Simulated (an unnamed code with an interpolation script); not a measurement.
# Density of states of Cs₂SiF₆: LDA and G₀W₀

Cs₂SiF₆ (space group Fm3̄m, No. 225); a = 8.890 Å. LDA levels and G₀W₀ quasiparticle levels, both computed with an electronic-structure code and interpolated to a dense mesh through Wannier functions; each level is drawn as a Gaussian (σ = 0.21 eV), and only the bands next to the gap are shown, the empty ones as far up as the interpolation can be trusted.

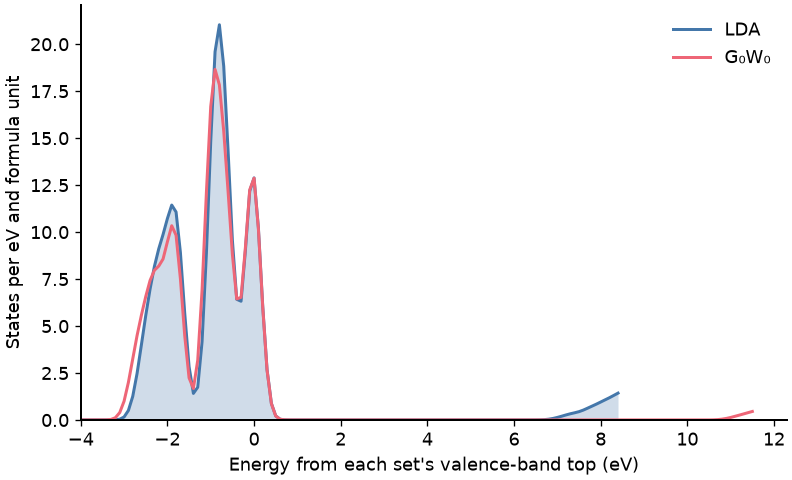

The quasiparticle correction widens the gap from 6.91 to 10.88 eV. The filled bands in the plot are 2.67 eV wide in LDA and 2.87 eV in G₀W₀. With larger bases and denser meshes the G₀W₀ gap would still shift a little. It also depends on the LDA levels that it starts from.

Wall times in the study that this comes from, which may hold more runs than are used here (LDA, Cs2SiF6, 9 atoms, k-mesh 4×4×4, cutoff 420 eV), all on 1 × NVIDIA H100 80GB HBM3 (shared by up to 6 runs) with 2 threads of AMD EPYC 7R13 (Zen 3), shared host:

| run | empty bands | screening cutoff | frequencies | wall time |
| --- | --- | --- | --- | --- |
| SCF and Wannier overlaps | – | – | – | 67 s |
| G0W0 | 732 | 150 eV | contour deformation | 37 s |
